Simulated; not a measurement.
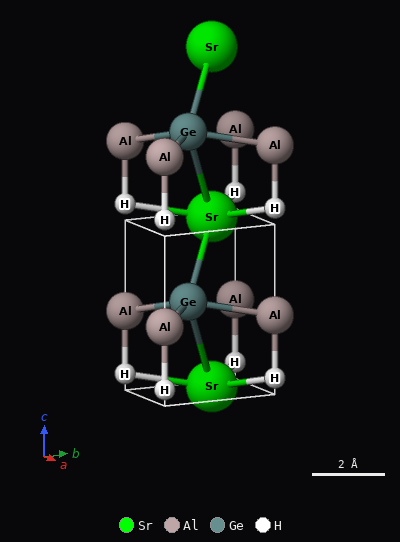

Figure 1. The input geometry (ball-and-stick view of the cell of the calculation, repeated 1 × 1 × 2, seen slightly off an axis).

# SrAlGeH: single-point calculation

System: SrAlGeH (P3m1, 4 atoms in the cell).
Method: DFT, PBEsol, all-electron LAPW, scalar-relativistic; levels at fixed fractional wave vectors of a strained or displaced cell, no spin polarisation.

The structure derives from a Materials Project entry. It belongs to a series of runs on one base structure; here: film at in-plane strain +0.02.

Output:
```
LAPW: plane waves up to 9.128 Å⁻¹, error target 5.0e-4 eV per atom; small_component_spin mean_spin; H in spheres of 0.666 Å, 1 of its electrons in bands, Dirac shells []; Al in spheres of 1.090 Å, 11 of its electrons in bands, Dirac shells []; Ge in spheres of 1.262 Å, 22 of its electrons in bands, Dirac shells []; Sr in spheres of 1.262 Å, 28 of its electrons in bands, Dirac shells [] (how accurate: hamiltonian.pseudopotentials.lapw.basis_error, Limitations)
Engine: dft, x86_64-unknown-linux-gnu
Pseudopotentials: kind: all_electron
Pseudopotential: Sr, LAPW, valence charge 28, lapw/all_electron/scalar/gaussian/Sr, Koelling and Harmon's equation, gaussian nucleus
Pseudopotential: Al, LAPW, valence charge 11, lapw/all_electron/scalar/gaussian/Al, Koelling and Harmon's equation, gaussian nucleus
Pseudopotential: Ge, LAPW, valence charge 22, lapw/all_electron/scalar/gaussian/Ge, Koelling and Harmon's equation, gaussian nucleus
Pseudopotential: H, LAPW, valence charge 1, lapw/all_electron/scalar/gaussian/H, Koelling and Harmon's equation, gaussian nucleus
Functional definition: PBEsol
  exchange = pbesol_x
  correlation = pbesol_c
davidson cushion auto → on  (no smearing: the cushion is to keep the highest requested band from converging to the state above it; pin scf.eigensolver.cushion to override)
Crystal: 4 atoms, lattice volume = 76.646 Å³
Basis set: ecut = 317.46657413182106 eV, 1009 PW (Γ), exchange–correlation at level 2
Bands: 38, of which v1, the nominal top of the filled ones, is band 31 counted from 1 (30 counted from 0)
Symmetry: 6 space group operations
Space group: P3m1 (ITA 156), of the structure as read, at distance tolerance 4.2e-5 Å
k-points: 24 of 144 (time reversal used)
Non-local potential: Sr, projectors of the file, none
Non-local potential: Al, projectors of the file, none
Non-local potential: Ge, projectors of the file, none
Non-local potential: H, projectors of the file, none
Initial density: superposition of atomic densities (chi_scale 0.1, normalization cell, long waves kept (reshape's long-wave potential 0.00 eV rms))
Initial wavefunctions: plane waves of lowest kinetic energy (no species holds an atomic orbital)
Functional: x = pbesol(κ = 0.804, μ = 0.12345679012345678), c = pbesol(β = 0.046)
iter 1 solved again at ethr=1.97e-3 eV; its pass at ethr=1.00e-1 eV (dr2=1.22e0 eV) is discarded
SCF iter   1: F=—  HF=-150154.760705 eV  |F-HF|=—  |Δ(HF+E_count)|=         —  Δρ=3.50e-2  dr2=1.22e0  ethr=1.97e-3  ⟨swp⟩=2.0  Hψ=5678  notcnv=0
preconditioner: auto → Resta (q_TF=auto, 2.634 Å⁻¹)  ε∞=2.7  [insulator: Δε(μ)=1.105 eV  Ē_g=13.055 eV  n_scr=20 (ndim 8)  ℏωp=17.0 eV  f_vac=0.000  ε∞_Penn≈2.7]
SCF iter   2: F=—  HF=-150154.393820 eV  |F-HF|=—  |Δ(HF+E_count)|=   3.67e-1  Δρ=1.77e-2  dr2=3.34e-1  ethr=1.97e-3  ⟨swp⟩=3.0  Hψ=2716  notcnv=0
iter 3 solved again at ethr=7.89e-6 eV; its pass at ethr=5.39e-4 eV (dr2=4.89e-3 eV) is discarded
SCF iter   3: F=—  HF=-150154.304283 eV  |F-HF|=—  |Δ(HF+E_count)|=   8.95e-2  Δρ=2.61e-3  dr2=4.89e-3  ethr=7.89e-6  ⟨swp⟩=2.8  Hψ=4862  notcnv=0
SCF iter   4: F=—  HF=-150154.297887 eV  |F-HF|=—  |Δ(HF+E_count)|=         —  Δρ=1.53e-3  dr2=2.67e-3  ethr=7.89e-6  ⟨swp⟩=3.0  Hψ=2722  notcnv=0
the basis was enlarged: its passes take 197.7 KiB over the memory plan, 1 of 1 planned eigensolver slots
SCF iter   5: F=—  HF=-150154.296934 eV  |F-HF|=—  |Δ(HF+E_count)|=   9.53e-4  Δρ=6.38e-4  dr2=3.95e-4  ethr=4.31e-6  ⟨swp⟩=2.5  Hψ=2678  notcnv=0
SCF iter   6: F=—  HF=-150154.296827 eV  |F-HF|=—  |Δ(HF+E_count)|=   1.08e-4  Δρ=1.95e-4  dr2=3.67e-5  ethr=6.37e-7  ⟨swp⟩=2.2  Hψ=2669  notcnv=0
SCF iter   7: F=—  HF=-150154.296834 eV  |F-HF|=—  |Δ(HF+E_count)|=   7.05e-6  Δρ=4.21e-5  dr2=1.43e-6  ethr=5.93e-8  ⟨swp⟩=3.0  Hψ=2879  notcnv=0
SCF iter   8: F=—  HF=-150154.296834 eV  |F-HF|=—  |Δ(HF+E_count)|=   3.79e-7  Δρ=9.44e-6  dr2=8.16e-8  ethr=2.30e-9  ⟨swp⟩=3.0  Hψ=2862  notcnv=0
SCF iter   9: F=—  HF=-150154.296834 eV  |F-HF|=—  |Δ(HF+E_count)|=   2.05e-8  Δρ=2.21e-6  dr2=5.06e-9  ethr=1.32e-10  ⟨swp⟩=3.0  Hψ=2896  notcnv=0
SCF iter  10: F=—  HF=-150154.296834 eV  |F-HF|=—  |Δ(HF+E_count)|=  1.46e-10  Δρ=5.54e-7  dr2=2.96e-10  ethr=8.40e-12 (applied; sched 8.16e-12)  ⟨swp⟩=3.0  Hψ=2806  notcnv=0
SCF iter  11: F=-150154.296834 eV  HF=-150154.296834 eV  |F-HF|=1.16e-10  |Δ(HF+E_count)|=  1.46e-10  Δρ=8.83e-8  dr2=1.19e-11  ethr=7.84e-12 (applied; sched 1.00e-12)  ⟨swp⟩=2.0  Hψ=2664  notcnv=0
SCF 1 converged in 11 iterations: F = -150154.296834 eV  dr2 = 1.19e-11
```

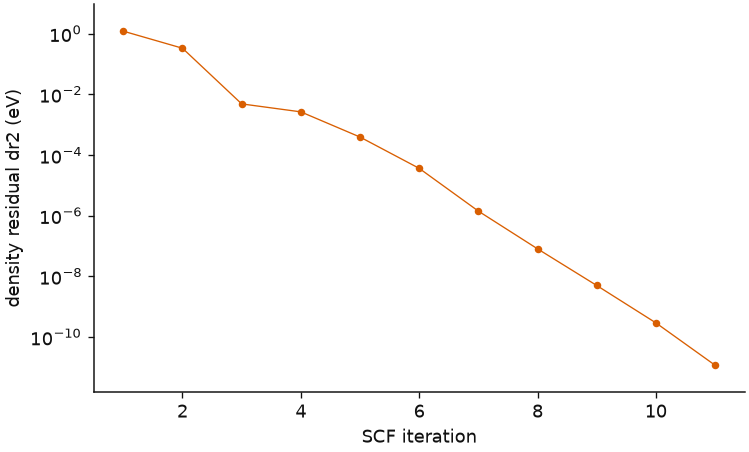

Figure 2. Convergence of the self-consistent field: density residual dr2 against the SCF iteration. The residual falls at every step.

```
NSCF: frozen V_eff on 12 k-points
SCF converged after 11 iterations
Free energy (F): -150154.296834 eV
Harris-Foulkes:  -150154.296834 eV  (|F-HF|=1.16e-10)
Internal energy: -150154.296834 eV  (E = F + TS)
E sigma→0 (E₀):  -150154.296834 eV
Fermi energy:    9.192519 eV
--- Per-component energies (eV) ---
  E_band       = -4832.325820
  E_kinetic    = 153911.113407
  E_xc         = -5442.379554
  E_electrostatic = -298623.030686  (all electrons and nuclei)
  E_smearing   = -0.000000  (= −TS)
  E_closure    = 0.000000  (closes the sum)
  E_atoms      = -150137.950966  (free atoms, spherical and without spin; not in F)
  Σ components = -150154.296834   (vs F -150154.296834, Δ=0.00e0)
  Basis errors (estimates in eV, not in F): energy 2.1e-4 per atom: plane waves 1.9e-4 (1.2e-4 summed), levels above the bands 0.0e0, relativity 3.5e-8, radial functions 2.1e-5, core shells 9.7e-11; eigenvalues (radial functions only) 8.5e-6; not estimated: angular momenta, meshes, grids; target (lapw.basis_error) 5.0e-4; muffin-tin radii H 0.666 Å, Al 1.090 Å, Ge 1.262 Å, Sr 1.262 Å
--- Forces (eV/Å), atoms counted from 1 ---
  atom   1  Sr    -0.00000000     0.00000000    -0.00033314
  atom   2  Al    -0.00000000     0.00000000    -0.00325060
  atom   3  Ge     0.00000000     0.00000000     0.00047157
  atom   4  H      0.00000000     0.00000000     0.00311392
  max |Σ_I F_I| component: 1.75e-6 eV/Å
--- Stress (GPa, compression-positive) ---
       -2.971880      -0.000000      -0.000000
       -0.000000      -2.971880       0.000000
       -0.000000       0.000000      -0.010944
  P = ⅓ Tr σ = -1.9849 GPa (-19.849 kbar)
--- Band table (eV; the first three rows and the last of 24) ---
  k-point 0: bands = ["-318.0599", "-240.6664", "-240.6574", "-240.6574", "-153.2225", "-112.8632", "-112.8598", "-112.8598", "-112.8535", "-112.8535", "-100.5381", "-100.5381", "-100.5096", "-93.7856", "-55.4722", "-55.4592", "-55.4592", "-25.8513", "-14.5234", "-14.5234", "-14.4768", "-14.4768", "-14.4717", "-7.9957", "-7.8355", "-7.8355", "-0.7717", "4.6647", "7.9116", "8.2628", "8.2628", "10.1120", "12.0648", "12.0648", "13.5341", "13.5341", "13.6429", "13.9464"]
  k-point 1: bands = ["-318.0599", "-240.6664", "-240.6574", "-240.6574", "-153.2225", "-112.8632", "-112.8598", "-112.8598", "-112.8535", "-112.8535", "-100.5381", "-100.5381", "-100.5096", "-93.7856", "-55.4722", "-55.4592", "-55.4592", "-25.8505", "-14.5233", "-14.5233", "-14.4770", "-14.4770", "-14.4714", "-8.0409", "-7.8329", "-7.8329", "-0.4688", "3.8722", "8.4721", "8.4730", "8.4730", "10.4954", "11.2024", "11.2024", "12.6573", "12.6573", "12.9223", "15.1299"]
  k-point 2: bands = ["-318.0599", "-240.6664", "-240.6574", "-240.6574", "-153.2225", "-112.8632", "-112.8598", "-112.8598", "-112.8535", "-112.8535", "-100.5381", "-100.5381", "-100.5096", "-93.7856", "-55.4722", "-55.4592", "-55.4592", "-25.8497", "-14.5233", "-14.5233", "-14.4772", "-14.4772", "-14.4710", "-8.0850", "-7.8302", "-7.8302", "-0.0889", "3.1295", "8.7408", "8.7408", "9.1925", "10.2986", "10.7680", "10.7680", "11.7775", "11.7775", "13.0342", "15.5429"]
  k-point 23: bands = ["-318.0599", "-240.6664", "-240.6574", "-240.6574", "-153.2225", "-112.8632", "-112.8598", "-112.8598", "-112.8535", "-112.8535", "-100.5381", "-100.5381", "-100.5096", "-93.7856", "-55.4722", "-55.4592", "-55.4592", "-25.8382", "-14.5222", "-14.5214", "-14.4784", "-14.4774", "-14.4685", "-8.0109", "-7.9841", "-7.9530", "1.1703", "3.0969", "5.1512", "6.1965", "7.8387", "11.3660", "12.9430", "13.9030", "14.3343", "14.7880", "14.8803", "14.9522"]
```

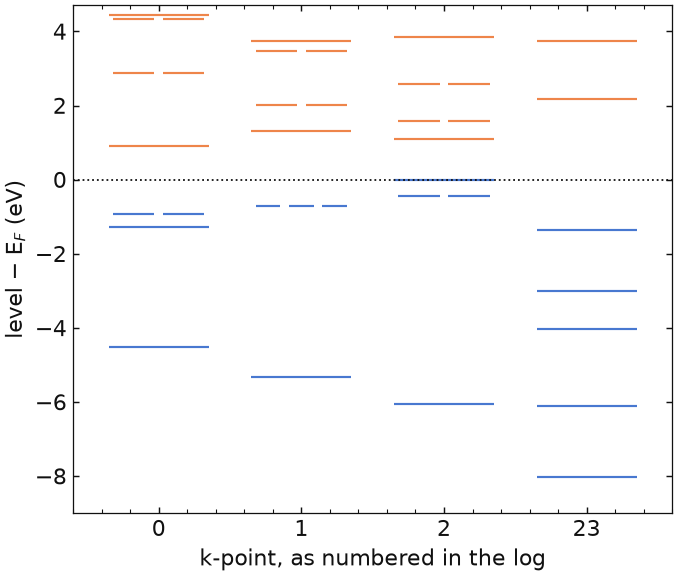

Figure 3. Kohn–Sham levels near the Fermi level (dotted) at the few k-points that the log prints; levels within 0.02 eV of each other stand side by side. Among these points the highest filled and lowest empty levels are 0.92 eV apart; the gap on the full mesh, 0.50 eV, has an edge at a point that isn't printed.

The run was set up as follows.

The input:
```yaml
crystal:
  lattice:
    - [4.31534576151, 0.0, 0.0]
    - [-2.15767288075, 3.73719905558, 0.0]
    - [0.0, 0.0, 4.75258706874]
  atoms:
    - { symbol: Sr, position: [0.333333333333, 0.666666666667, 0.006907506643] }
    - { symbol: Al, position: [0.0, 0.0, 0.465933821769] }
    - { symbol: Ge, position: [0.666666666667, 0.333333333333, 0.559947658442] }
    - { symbol: H, position: [0.0, 0.0, 0.096409013146] }
kpoints:
  mp_grid: { grid: [6, 6, 4] }
scf:
  occupations: { method: fixed }
  convergence: { dr2_threshold: 1.0e-10 }
hamiltonian:
  xc: pbesol
  pseudopotentials: { kind: all_electron, lapw: { basis_error: 0.0005 } }
output:
  forces: true
  stress: true
  eigenstates:
    kpoints:
      - [0.0, 0.0, 0.0]
      - [0.549995618, -0.549995618, -0.182125892]
      - [0.0, 0.549995618, -0.182125892]
      - [0.549995618, 0.0, 0.182125892]
      - [-0.666666667, 0.333333333, 0.0]
      - [0.0, 0.0, 0.5]
      - [-0.5, 0.0, 0.0]
      - [-0.5, 0.5, 0.0]
      - [0.0, -0.5, 0.0]
      - [-0.5, 0.0, -0.5]
      - [-0.5, 0.5, 0.5]
      - [0.0, -0.5, 0.5]
  eigenvalues: true
```

Command:
```bash
dft run input.yaml --threads 1 --pin off --max-ram 3072MiB --backend cpu --events-out ev --progress --plain --runs-dir out
```

Summary:

- outcome: converged
- space group (tolerance 0.01 Å): P3m1 (156)
- electrons in bands (core shells apart): 62
- free energy: −150154.2968 eV
- Fermi energy: 9.193 eV
- gap on the k-point mesh: 0.50 eV
- pressure: −1.98 GPa
- largest force (length of the vector): 0.003 eV/Å
- hardware: 1 thread of Intel Xeon (Granite Rapids), 64 GiB of memory available, shared host
- wall time: 23 s
- peak memory: 0.41 GiB
